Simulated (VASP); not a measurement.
# Zone-centre vibrations of GaN

GaN (space group P6₃mc, No. 186), a = 3.219 Å and c = 5.245 Å. The modes were computed with PBE in VASP (12 × 12 × 6 k-points), at the computed lattice constants. Each line is drawn with a width of 8 cm⁻¹, chosen for the plot; the lines are those of transverse modes, and the longitudinal ones of polar modes lie higher.

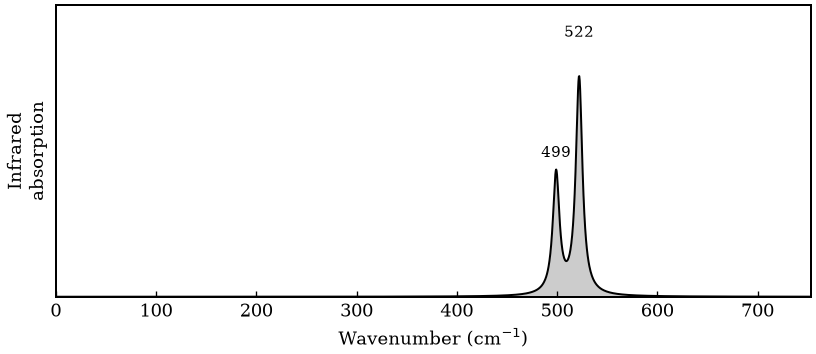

The primitive cell has four atoms, so there are 9 optical modes at the zone centre; they fall on six frequencies. The strongest infrared line is the one at 522.0 cm⁻¹.

| frequency (cm⁻¹) | modes | infrared (strongest = 100) |
| --- | --- | --- |
| 135.7 | 2 | 0 |
| 320.4 | 1 | 0 |
| 499.1 | 1 | 56 |
| 522.0 | 2 | 100 |
| 529.6 | 2 | 0 |
| 654.8 | 1 | 0 |

Cost of the run (VASP, DFPT phonons and dielectric response, PBE, GaN, 4 atoms, k-mesh 12×12×6, cutoff 520 eV): 12 min of wall time on 8 MPI ranks of AMD EPYC 7R43 (Zen 3), shared host.
